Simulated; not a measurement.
# LiPS3: a trial structure relaxed, part 2 of 4

Aim: relax LiPS3 from this start, structure reported for this formula (C2/m, No. 12), and see where it ends.

DFT PBE, scalar-relativistic, plane waves, PAW. Earlier steps stand in the parts before.

**3. A loose first relaxation**

input.yaml reads:

```yaml
crystal:
  lattice:
    - [5.5578, -3.5035, 0.0]
    - [5.5578, 3.5035, 0.0]
    - [-3.79579, 0.0, 5.30744]
  atoms:
    - { symbol: Li, position: [0.7593, 0.2407, 0.0] }
    - { symbol: Li, position: [0.2407, 0.7593, 0.0] }
    - { symbol: P, position: [0.1539, 0.1539, 0.5806] }
    - { symbol: P, position: [0.8461, 0.8461, 0.4194] }
    - { symbol: S, position: [0.2212, 0.7788, 0.5] }
    - { symbol: S, position: [0.7788, 0.2212, 0.5] }
    - { symbol: S, position: [0.1978, 0.1978, 0.3261] }
    - { symbol: S, position: [0.8022, 0.8022, 0.6739] }
    - { symbol: S, position: [0.3192, 0.3192, 0.9385] }
    - { symbol: S, position: [0.6808, 0.6808, 0.0615] }
basis:
  ecutwfc: 420
kpoints:
  mp_grid: { grid: [4, 4, 4] }
hamiltonian:
  xc: pbe
scf:
  occupations: { method: gaussian, width: 0.1 }
  lower_state_search: "off"
output:
  forces: true
  stress: true
  eigenvalues: true
relax:
  adjacent_minimum: "off"
  f_tol: 0.04
  max_steps: 70
  cell: { stress_tol: 0.4 }
```

On the command line:

```sh
> dft run input.yaml --threads 1 --pin off --max-ram 2560MiB --backend cpu --events-out ev --progress --plain --runs-dir out
```

Standard output:

```text
Warning: RAYON_NUM_THREADS=1 ignored (pool sized by the plan → 1); use --threads N
Engine: dft, aarch64-unknown-linux-gnu
Pseudopotentials: kind: paw
Pseudopotential: Li, paw, valence charge 3, recommended cutoff 420 eV (normal), Li.paw
Pseudopotential: P, paw, valence charge 5, recommended cutoff 420 eV (normal), P.paw
Pseudopotential: S, paw, valence charge 6, recommended cutoff 420 eV (normal), S.paw
Functional definition: PBE
  parameter kappa = 0.804
  parameter beta = 0.06672455060314922
  exchange = pbe_x(kappa = kappa, mu = beta*pi^2/3)
  correlation = pbe_c(beta = beta)
Crystal: 10 atoms, lattice volume = 206.690 Å³
Basis set: ecut = 420 eV, 3981 PW (Γ), exchange–correlation on 90×90×90 points (8 copies of the dense FFT grid, shifted against one another)
Bands: 36, of which v1, the nominal top of the filled ones, is band 26 counted from 1 (25 counted from 0)
Symmetry: 4 space group operations
Space group: C2/m (ITA 12), of the structure as read, at distance tolerance 5.9e-5 Å
k-points: 24 of 64
Non-local potential: Li, projectors of the file, l = 0: 3, l = 1: 2, l = 2: 1
Non-local potential: P, projectors of the file, l = 0: 2, l = 1: 2, l = 2: 2
Non-local potential: S, projectors of the file, l = 0: 2, l = 1: 2, l = 2: 2
PAW form: soft (Blöchl's): semilocal exchange-correlation on the pseudo side does not see the compensation charge
PAW one-centre angular grid: Li, 110 points (default); XC on 64 Gauss nodes
PAW one-centre angular grid: P, 110 points (default); XC on 64 Gauss nodes
PAW one-centre angular grid: S, 110 points (default); XC on 64 Gauss nodes
Initial density: superposition of atomic densities (neutral atoms: chi_scale 0, normalization atom), corrected by the library's trained network
Initial wavefunctions: pseudopotential atomic-orbital guess
Functional: x = pbe(κ = 0.804, μ = 0.2195149727645171), c = pbe(β = 0.06672455060314922)
SCF iter   1: F=—  HF=-7338.763921 eV  |F-HF|=—  |Δ(HF+E_count)|=         —  Δρ=1.56e-3  dr2=5.55e-3  ethr=1.77e-3  ⟨swp⟩=8.8  Hψ=5015  notcnv=0
preconditioner: auto → Resta (q_TF=auto, 2.168 Å⁻¹)  ε∞=4.0  [insulator: Δε(μ)=1.848 eV  Ē_g=10.327 eV  σ=0.100 eV  W_gap=1.00  n_scr=34 (ndim 8)  ℏωp=17.9 eV  f_vac=0.001  D(μ)=0.00/eV (n_scr^D=0)  ε∞_Penn≈4.0]
SCF iter   2: F=—  HF=-7338.760598 eV  |F-HF|=—  |Δ(HF+E_count)|=   3.32e-3  Δρ=8.98e-4  dr2=2.11e-3  ethr=1.07e-5  ⟨swp⟩=3.2  Hψ=1879  notcnv=0  defer=1
SCF iter   3: F=—  HF=-7338.760800 eV  |F-HF|=—  |Δ(HF+E_count)|=   2.02e-4  Δρ=5.17e-4  dr2=4.65e-4  ethr=4.06e-6  ⟨swp⟩=2.4  Hψ=1237  notcnv=0  defer=1
SCF iter   4: F=—  HF=-7338.761346 eV  |F-HF|=—  |Δ(HF+E_count)|=   5.46e-4  Δρ=1.27e-4  dr2=7.53e-5  ethr=8.95e-7  ⟨swp⟩=2.0  Hψ=1357  notcnv=0  defer=1
SCF iter   5: F=—  HF=-7338.761297 eV  |F-HF|=—  |Δ(HF+E_count)|=   4.82e-5  Δρ=4.53e-5  dr2=9.57e-6  ethr=1.45e-7  ⟨swp⟩=2.1  Hψ=1123  notcnv=0  defer=1
SCF iter   6: F=—  HF=-7338.761297 eV  |F-HF|=—  |Δ(HF+E_count)|=   4.12e-7  Δρ=9.06e-6  dr2=3.33e-7  ethr=1.84e-8  ⟨swp⟩=2.1  Hψ=1194  notcnv=0  defer=1
SCF iter   7: F=-7338.761297 eV  HF=-7338.761297 eV  |F-HF|=1.89e-9  |Δ(HF+E_count)|=   7.19e-8  Δρ=2.59e-6  dr2=1.97e-8  ethr=1.92e-10  ⟨swp⟩=12.3  Hψ=4744  notcnv=0
SCF 1 converged in 7 iterations: F = -7338.761297 eV  dr2 = 1.97e-8
relax step   1: F+E_penalty+E_count = -7338.76129696 eV  Δ(F+E_penalty+E_count) = +0.000e0 eV  max|allowed force component| = 7.288e-1 eV/Å  Δτ_max = 0.0000 Å  P = +2.752 GPa  Ω = 206.690 Å³  (7 SCF iters, dr2 threshold 1.00e-7 eV, accepted)
Crystal: 10 atoms, lattice volume = 220.911 Å³
Basis set: ecut = 420 eV, 4337 PW (Γ), exchange–correlation on 90×90×90 points (8 copies of the dense FFT grid, shifted against one another)
Initial density: handed on by an earlier stage of this run
Initial wavefunctions: those handed on with the density
iter 1 solved again at ethr=9.61e-5 eV; its pass at ethr=3.10e-3 eV (dr2=5.00e-2 eV) is discarded
SCF iter   1: F=—  HF=-7338.859840 eV  |F-HF|=—  |Δ(HF+E_count)|=         —  Δρ=5.53e-3  dr2=4.95e-2  ethr=9.61e-5  ⟨swp⟩=2.0  Hψ=4867  notcnv=0
preconditioner: auto → Resta (q_TF=auto, 2.144 Å⁻¹)  ε∞=3.9  [insulator: Δε(μ)=1.755 eV  Ē_g=10.111 eV  σ=0.100 eV  W_gap=1.00  n_scr=34 (ndim 8)  ℏωp=17.3 eV  f_vac=0.007  D(μ)=0.00/eV (n_scr^D=0)  ε∞_Penn≈3.9]
SCF iter   2: F=—  HF=-7338.851080 eV  |F-HF|=—  |Δ(HF+E_count)|=   8.76e-3  Δρ=3.01e-3  dr2=1.52e-2  ethr=9.52e-5  ⟨swp⟩=1.0  Hψ=864  notcnv=0
SCF iter   3: F=—  HF=-7338.850496 eV  |F-HF|=—  |Δ(HF+E_count)|=   5.84e-4  Δρ=5.60e-4  dr2=7.66e-4  ethr=2.92e-5  ⟨swp⟩=2.0  Hψ=1416  notcnv=0
SCF iter   4: F=—  HF=-7338.850561 eV  |F-HF|=—  |Δ(HF+E_count)|=   6.48e-5  Δρ=2.03e-4  dr2=1.69e-4  ethr=1.47e-6  ⟨swp⟩=2.0  Hψ=1435  notcnv=0
SCF iter   5: F=—  HF=-7338.850552 eV  |F-HF|=—  |Δ(HF+E_count)|=   8.74e-6  Δρ=8.16e-5  dr2=2.35e-5  ethr=3.24e-7  ⟨swp⟩=2.0  Hψ=1115  notcnv=0
SCF iter   6: F=—  HF=-7338.850552 eV  |F-HF|=—  |Δ(HF+E_count)|=   4.88e-7  Δρ=2.31e-5  dr2=2.88e-6  ethr=4.52e-8  ⟨swp⟩=2.0  Hψ=1347  notcnv=0
SCF iter   7: F=-7338.850552 eV  HF=-7338.850552 eV  |F-HF|=1.66e-8  |Δ(HF+E_count)|=   3.54e-7  Δρ=6.14e-6  dr2=1.16e-7  ethr=1.92e-9  ⟨swp⟩=8.3  Hψ=4269  notcnv=0
SCF 2 converged in 7 iterations: F = -7338.850552 eV  dr2 = 1.16e-7
relax step   2: F+E_penalty+E_count = -7338.85055200 eV  Δ(F+E_penalty+E_count) = -8.926e-2 eV  max|allowed force component| = 1.658e-1 eV/Å  Δτ_max = 0.0817 Å  P = +0.114 GPa  Ω = 220.911 Å³  energy of the carried Pulay correction = -7.033e-4 eV  (7 SCF iters, dr2 threshold 1.00e-6 eV, accepted)
Crystal: 10 atoms, lattice volume = 220.550 Å³
Basis set: ecut = 420 eV, 4345 PW (Γ), exchange–correlation on 90×90×90 points (8 copies of the dense FFT grid, shifted against one another)
iter 1 solved again at ethr=1.04e-5 eV; its pass at ethr=3.10e-3 eV (dr2=5.39e-3 eV) is discarded
SCF iter   1: F=—  HF=-7338.854670 eV  |F-HF|=—  |Δ(HF+E_count)|=         —  Δρ=1.99e-3  dr2=5.31e-3  ethr=1.04e-5  ⟨swp⟩=2.0  Hψ=4700  notcnv=0
preconditioner: auto → Resta (q_TF=auto, 2.144 Å⁻¹)  ε∞=3.9  [insulator: Δε(μ)=1.783 eV  Ē_g=10.108 eV  σ=0.100 eV  W_gap=1.00  n_scr=34 (ndim 8)  ℏωp=17.3 eV  f_vac=0.003  D(μ)=0.00/eV (n_scr^D=0)  ε∞_Penn≈3.9]
SCF iter   2: F=—  HF=-7338.854334 eV  |F-HF|=—  |Δ(HF+E_count)|=   3.37e-4  Δρ=1.10e-3  dr2=1.57e-3  ethr=1.02e-5  ⟨swp⟩=1.0  Hψ=876  notcnv=0
SCF iter   3: F=—  HF=-7338.854480 eV  |F-HF|=—  |Δ(HF+E_count)|=   1.46e-4  Δρ=1.72e-4  dr2=8.32e-5  ethr=3.01e-6  ⟨swp⟩=2.2  Hψ=1388  notcnv=0
SCF iter   4: F=—  HF=-7338.854450 eV  |F-HF|=—  |Δ(HF+E_count)|=   2.98e-5  Δρ=4.90e-5  dr2=6.93e-6  ethr=1.60e-7  ⟨swp⟩=2.0  Hψ=1270  notcnv=0
SCF iter   5: F=-7338.854452 eV  HF=-7338.854452 eV  |F-HF|=1.59e-7  |Δ(HF+E_count)|=   1.78e-6  Δρ=1.56e-5  dr2=8.57e-7  ethr=1.92e-9  ⟨swp⟩=8.5  Hψ=4448  notcnv=0
SCF 3 converged in 5 iterations: F = -7338.854452 eV  dr2 = 8.57e-7
relax step   3: F+E_penalty+E_count = -7338.85445194 eV  Δ(F+E_penalty+E_count) = -3.900e-3 eV  max|allowed force component| = 6.041e-2 eV/Å  Δτ_max = 0.0329 Å  P = -0.036 GPa  Ω = 220.550 Å³  energy of the carried Pulay correction = -6.860e-4 eV  (5 SCF iters, dr2 threshold 1.00e-6 eV, accepted)
Crystal: 10 atoms, lattice volume = 220.746 Å³
iter 1 solved again at ethr=2.05e-6 eV; its pass at ethr=3.10e-3 eV (dr2=1.06e-3 eV) is discarded
SCF iter   1: F=—  HF=-7338.856022 eV  |F-HF|=—  |Δ(HF+E_count)|=         —  Δρ=8.40e-4  dr2=1.03e-3  ethr=2.05e-6  ⟨swp⟩=3.0  Hψ=4476  notcnv=0
preconditioner: auto → Resta (q_TF=auto, 2.144 Å⁻¹)  ε∞=3.9  [insulator: Δε(μ)=1.763 eV  Ē_g=10.111 eV  σ=0.100 eV  W_gap=1.00  n_scr=34 (ndim 8)  ℏωp=17.3 eV  f_vac=0.004  D(μ)=0.00/eV (n_scr^D=0)  ε∞_Penn≈3.9]
SCF iter   2: F=—  HF=-7338.855872 eV  |F-HF|=—  |Δ(HF+E_count)|=   1.50e-4  Δρ=4.36e-4  dr2=2.45e-4  ethr=1.99e-6  ⟨swp⟩=1.2  Hψ=918  notcnv=0
SCF iter   3: F=—  HF=-7338.855860 eV  |F-HF|=—  |Δ(HF+E_count)|=   1.17e-5  Δρ=6.74e-5  dr2=9.25e-6  ethr=4.71e-7  ⟨swp⟩=2.7  Hψ=1486  notcnv=0
SCF iter   4: F=—  HF=-7338.855853 eV  |F-HF|=—  |Δ(HF+E_count)|=   7.24e-6  Δρ=1.80e-5  dr2=8.76e-7  ethr=1.78e-8  ⟨swp⟩=2.3  Hψ=1379  notcnv=0
SCF iter   5: F=-7338.855854 eV  HF=-7338.855854 eV  |F-HF|=3.61e-8  |Δ(HF+E_count)|=   4.03e-7  Δρ=5.19e-6  dr2=1.07e-7  ethr=4.39e-10  ⟨swp⟩=7.5  Hψ=4127  notcnv=0
SCF 4 converged in 5 iterations: F = -7338.855854 eV  dr2 = 1.07e-7
relax step   4: F+E_penalty+E_count = -7338.85585358 eV  Δ(F+E_penalty+E_count) = -1.402e-3 eV  max|allowed force component| = 2.322e-2 eV/Å  Δτ_max = 0.0151 Å  P = +0.001 GPa  Ω = 220.746 Å³  energy of the carried Pulay correction = -6.954e-4 eV  (5 SCF iters, dr2 threshold 2.28e-7 eV, accepted)
Initial wavefunctions: pseudopotential atomic-orbital guess (no wavefunctions were taken with the density)
iter 1 solved again at ethr=3.73e-6 eV; its pass at ethr=3.10e-3 eV (dr2=1.94e-3 eV) is discarded
SCF iter   1: F=—  HF=-7338.856646 eV  |F-HF|=—  |Δ(HF+E_count)|=         —  Δρ=8.14e-5  dr2=7.01e-7  ethr=3.73e-6  ⟨swp⟩=3.6  Hψ=7131  notcnv=0
eigensolver tolerance schedule: the retry pair's looser diagonalisation over-reported the residual by 2765.42 of it (diagonalisation noise at an unbounded share of the residual, at the tolerance the schedule requests for it); recorded, not acted on — ethr = c·dr2/N_el stays at c = 1.0e-1
preconditioner: auto → Resta (q_TF=auto, 2.144 Å⁻¹)  ε∞=3.9  [insulator: Δε(μ)=1.762 eV  Ē_g=10.111 eV  σ=0.100 eV  W_gap=1.00  n_scr=34 (ndim 8)  ℏωp=17.3 eV  f_vac=0.004  D(μ)=0.00/eV (n_scr^D=0)  ε∞_Penn≈3.9]
SCF iter   2: F=—  HF=-7338.856880 eV  |F-HF|=—  |Δ(HF+E_count)|=   2.34e-4  Δρ=4.15e-5  dr2=1.92e-7  ethr=1.35e-9  ⟨swp⟩=3.4  Hψ=1880  notcnv=0
SCF iter   3: F=—  HF=-7338.856976 eV  |F-HF|=—  |Δ(HF+E_count)|=   9.66e-5  Δρ=3.31e-6  dr2=1.26e-8  ethr=3.69e-10  ⟨swp⟩=2.0  Hψ=1488  notcnv=0
SCF iter   4: F=-7338.856977 eV  HF=-7338.856977 eV  |F-HF|=1.75e-9  |Δ(HF+E_count)|=   3.06e-7  Δρ=9.56e-7  dr2=2.05e-9  ethr=1.23e-11  ⟨swp⟩=8.9  Hψ=4222  notcnv=0
SCF 5 converged in 4 iterations: F = -7338.856977 eV  dr2 = 2.05e-9
relax step   5: F+E_penalty+E_count = -7338.85697658 eV  Δ(F+E_penalty+E_count) = -1.123e-3 eV  max|allowed force component| = 2.313e-2 eV/Å  Δτ_max = 0.0000 Å  P = +0.011 GPa  Ω = 220.746 Å³  stress off target by 5.52e-2 GPa  SCF on the basis re-selected at this cell (its energy is not comparable with the rows above)  (4 SCF iters)
basis re-selected at this cell: Δ(F+E_penalty+E_count) = -1.123e-3 eV, ΔP = +0.010 GPa vs the last step (what re-selecting the basis moved, of the pressure what is left beyond the Pulay correction that the steps carried, after the strain that the cell walked since its last selection, with what the two solves' SCF thresholds leave and, on support functions, any second-order correction that the steps lacked; it is no measure of the basis error at this ecutwfc). This SCF's stress stands 5.52e-2 GPa from its target on what of the cell is left free (relax.cell.stress_tol is 4.00e-1 GPa) and its largest allowed force component is 2.31e-2 eV/Å (relax.f_tol is 4.00e-2 eV/Å): within both
SCF converged after 4 iterations
Free energy (F): -7338.856977 eV
Harris-Foulkes:  -7338.856977 eV  (|F-HF|=1.75e-9)
Internal energy: -7338.856977 eV  (E = F + TS)
E sigma→0 (E₀):  -7338.856977 eV
Fermi energy:    4.036363 eV
--- Per-component energies (eV) ---
  E_band       = -289.550283
  E_kinetic    = 829.243184
  E_local      = -1487.162709  (includes V_loc(G=0)·N_el)
  E_nonlocal   = 169.924059
  E_hartree    = 471.549707
  E_xc         = -727.969995
  E_vxc        = -674.583360  (∫ρ·V_xc dr)
  E_paw        = -4782.103892  (= ΣΔE_a)
  E_vpaw       = -70.071007  (= ΣTr[D̂ρ^β])
  E_aug_tail   = 0.000043  (compensation charges beyond the density's cutoff)
  E_ewald      = -1812.337373
  E_smearing   = -0.000000  (= −TS)
  E_closure    = -0.000000  (closes the sum)
  Σ components = -7338.856977   (vs F -7338.856977, Δ=0.00e0)
--- Forces (eV/Å), atoms counted from 1 ---
  atom   1  Li    -0.00000000     0.00179623     0.00000000
  atom   2  Li     0.00000000    -0.00179623    -0.00000000
  atom   3  P      0.02313125    -0.00000000     0.01297970
  atom   4  P     -0.02313125     0.00000000    -0.01297970
  atom   5  S      0.00000000    -0.00295706    -0.00000000
  atom   6  S     -0.00000000     0.00295706     0.00000000
  atom   7  S     -0.01138216    -0.00000000     0.00088351
  atom   8  S      0.01138216     0.00000000    -0.00088351
  atom   9  S     -0.00329452    -0.00000000    -0.00893157
  atom  10  S      0.00329452     0.00000000     0.00893157
  max |Σ_I F_I| component: 3.04e-18 eV/Å
--- Stress (GPa, compression-positive) ---
        0.043897       0.000000      -0.027082
        0.000000      -0.000289      -0.000000
       -0.027084      -0.000000      -0.009554
  P = ⅓ Tr σ = 0.0114 GPa (0.114 kbar)
--- Band table (eV; the first three rows and the last of 24) ---
  k-point 0: bands = ["-41.9455", "-41.9445", "-12.8322", "-10.9517", "-9.6066", "-9.3858", "-8.8681", "-8.8589", "-5.5168", "-4.6591", "-2.8946", "-1.9832", "-1.8026", "-1.1133", "-1.0715", "0.0717", "0.6977", "1.3367", "1.4512", "1.6809", "1.7187", "1.9113", "2.4355", "2.5289", "2.8214", "3.1554", "5.2762", "5.9095", "6.1261", "7.0872", "7.3518", "7.5707", "7.7580", "8.2884", "8.7665", "9.4417"]
  k-point 1: bands = ["-41.9455", "-41.9445", "-12.8108", "-10.9697", "-9.6105", "-9.3810", "-8.9774", "-8.8387", "-5.5533", "-4.3705", "-2.8777", "-2.1018", "-1.6647", "-1.0676", "-0.9742", "0.1436", "0.7667", "1.0329", "1.4415", "1.5081", "1.6925", "1.7835", "2.4784", "2.5138", "2.7995", "2.8309", "5.0496", "6.0033", "6.0060", "7.0698", "7.3381", "7.8284", "8.0320", "8.6451", "8.8228", "9.7010"]
  k-point 2: bands = ["-41.9455", "-41.9445", "-12.7889", "-10.9880", "-9.6144", "-9.3642", "-9.0928", "-8.8214", "-5.5621", "-4.0978", "-2.8619", "-2.1227", "-1.6283", "-1.0226", "-0.8622", "0.2350", "0.4991", "1.0809", "1.1177", "1.4190", "1.8878", "1.9299", "2.4001", "2.5198", "2.5339", "2.5823", "4.9173", "5.8041", "6.0132", "7.2612", "7.4527", "7.6949", "8.2665", "8.5606", "9.3039", "9.3576"]
  k-point 23: bands = ["-41.9455", "-41.9445", "-12.7351", "-11.1480", "-9.6234", "-9.2883", "-8.9611", "-8.9298", "-5.4410", "-4.1127", "-2.5138", "-1.9650", "-1.9399", "-0.9777", "-0.9318", "-0.2542", "0.3145", "0.8873", "1.1079", "1.2772", "1.4847", "2.3460", "2.4695", "2.4740", "2.6095", "2.6743", "5.5932", "5.9312", "6.5921", "7.0825", "7.5828", "7.9677", "8.1609", "8.6761", "8.8609", "9.8912"]
--- Relaxed structure (4 steps of the walk, 4 accepted, 1 SCFs on fresh bases) ---
  F+E_penalty+E_count = -7338.85697658 eV   max|allowed force component| = 2.313e-2 eV/Å   (the final SCF, on the basis selected at the relaxed cell)
  cell:  # Å, volume = 220.7464 Å³
    - [5.673633051005742, -3.5983578663105322, -0.06164998760190611]
    - [5.673633051005742, 3.5983578663105322, -0.06164998760190614]
    - [-3.933772933332424, -5.178646806192247e-18, 5.449017403401167]
  atoms:
    - { symbol: Li, position: [0.7585256713496513, 0.24147432865034874, -1.734723475976807e-18] }
    - { symbol: Li, position: [0.24147432865034874, 0.7585256713496513, 0.0] }
    - { symbol: P, position: [0.15112714829733528, 0.15112714829733528, 0.5745612954309712] }
    - { symbol: P, position: [0.8488728517026647, 0.8488728517026647, 0.42543870456902855] }
    - { symbol: S, position: [0.21810653041280245, 0.7818934695871975, 0.5] }
    - { symbol: S, position: [0.7818934695871975, 0.21810653041280245, 0.5] }
    - { symbol: S, position: [0.19089086724444218, 0.19089086724444218, 0.31982724773445026] }
    - { symbol: S, position: [0.8091091327555577, 0.8091091327555577, 0.6801727522655496] }
    - { symbol: S, position: [0.3224293151329995, 0.32242931513299944, 0.9307927332247802] }
    - { symbol: S, position: [0.6775706848670005, 0.6775706848670005, 0.0692072667752197] }
```

Wall time 47 s (1 thread of Arm Neoverse V2, shared host); peak memory 0.62 GiB.

Step by step:

```csv
step,E - E(step 1) (eV/cell),largest force component (eV/Å),pressure (GPa),volume (Å³)
1,0.0000,0.7288,2.75,206.69
2,-0.0893,0.1658,0.11,220.91
3,-0.0932,0.0604,-0.04,220.55
4,-0.0946,0.0232,0.00,220.75
5,-0.0957,0.0231,0.01,220.75
```

Step 1 is the start. Step 5 repeats the geometry before it on a plane-wave basis chosen anew for that cell, so its energy need not be comparable with the rows above.

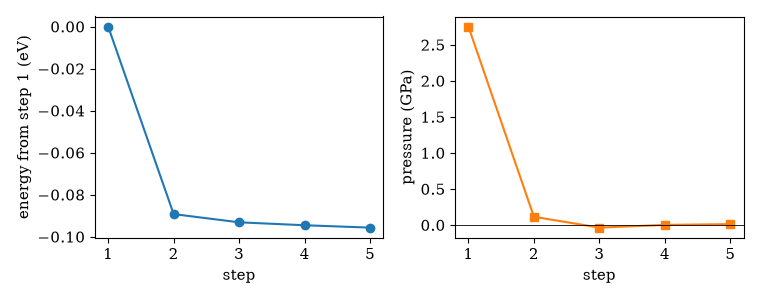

Energy and pressure along the relaxation.

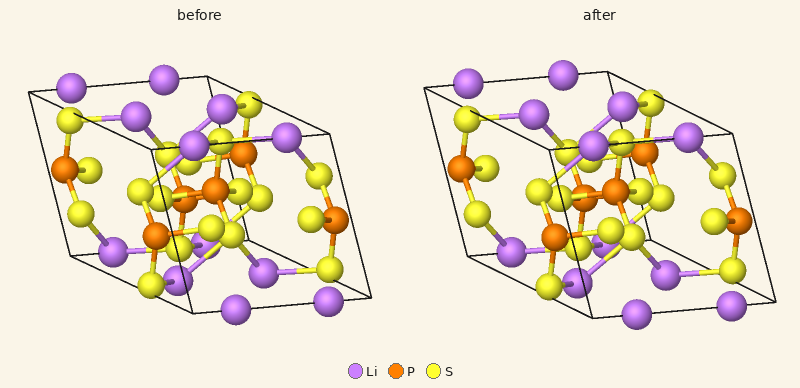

The structure before (left) and after (right) the relaxation, drawn at the same scale.

Lengths and angles in the start's conventional setting:

|  | before | after | change |
| --- | --- | --- | --- |
| a (Å) | 11.116 | 11.348 | +2.1 % |
| b (Å) | 7.007 | 7.197 | +2.7 % |
| c (Å) | 6.525 | 6.721 | +3.0 % |
| β (°) | 125.57 | 126.45 | +0.7 % |
| volume (Å³/atom) | 20.67 | 22.07 | +6.8 % |
| shortest distance (Å) | 1.959 | 1.995 | +1.8 % |
| space group (0.01 Å) | C2/m | C2/m | same |

The run keeps the 4 symmetry operations of the start, so it could not have lowered the symmetry.

(Continued in part 3 of 4.)
